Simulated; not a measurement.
# What the image correction does: V_Cl in Li₂ZnCl₄

A Cl vacancy (V_Cl) in Li₂ZnCl₄ (Fd3̄m), in a supercell of 56 atoms. The total energies were computed with PBEsol. The same total energies are turned into formation energies twice: with the image charges screened by the host's static dielectric constant, and with the electronic dielectric constant.

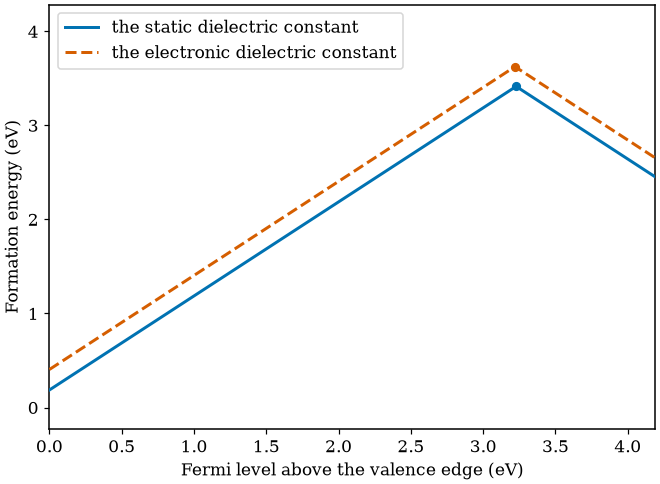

| charge state | static dielectric constant (eV) | the electronic dielectric constant (eV) | difference (eV) |
| --- | --- | --- | --- |
| +1 | 0.19 | 0.40 | 0.22 |
| 0 | 3.64 | 3.63 | −0.01 |
| −1 | 6.64 | 6.84 | 0.20 |

The ions were relaxed, so their share of the screening is missing; the state +1 shifts up by 0.22 eV, while the neutral one stays. ε(+1/−1) moves from 3.23 to 3.22 eV above the valence edge. Energies are for the Fermi level at the valence edge, with pure elements as references.

Wall times in the study that this comes from, which may hold more runs than are used here, all on 4 threads of Arm Neoverse V2, shared host:

| run | level | formula | atoms | charge | k-mesh | cutoff | wall time |
| --- | --- | --- | --- | --- | --- | --- | --- |
| cell relaxation | PBEsol | Li2ZnCl4 | 14 | 0 | 5×5×5 | 420 eV | 8.8 s |
| DFPT phonons | PBEsol | Li2ZnCl4 | 14 | 0 | 4×4×4 | 420 eV | 2.2 min |
| relaxation of atoms | PBEsol | Li16Zn8Cl31 | 55 | -1 | 1×1×1 | 420 eV | 54 s |
| relaxation of atoms | PBEsol, spin-polarised | Li16Zn8Cl31 | 55 | 0 | 1×1×1 | 420 eV | 51 s |
| relaxation of atoms | PBEsol | Li16Zn8Cl31 | 55 | +1 | 1×1×1 | 420 eV | 35 s |
| relaxation of atoms | PBEsol | Li2ZnCl4 | 56 | 0 | 1×1×1 | 420 eV | 15 s |
| SCF, from a saved state | PBEsol | Li16Zn8Cl31 | 55 | -1 | 1×1×1 | 420 eV | 5.2 s |
| SCF and fields at the nuclei, from a saved state | PBEsol, spin-polarised | Li16Zn8Cl31 | 55 | 0 | 1×1×1 | 420 eV | 17 s |
| SCF, from a saved state | PBEsol | Li16Zn8Cl31 | 55 | +1 | 1×1×1 | 420 eV | 5.3 s |
| SCF | PBEsol | Li2ZnCl4 | 56 | 0 | 1×1×1 | 420 eV | 13 s |
| place-levels (post-processing) | PBEsol | Li16Zn8Cl31 | 55 | 0 | – | – | 0.27 s |
| place-levels (post-processing) (altered settings) | PBEsol | Li16Zn8Cl31 | 55 | 0 | – | – | 0.26 s |

Each time is that of one step. Some steps read the files of earlier runs, which need not all be listed here.
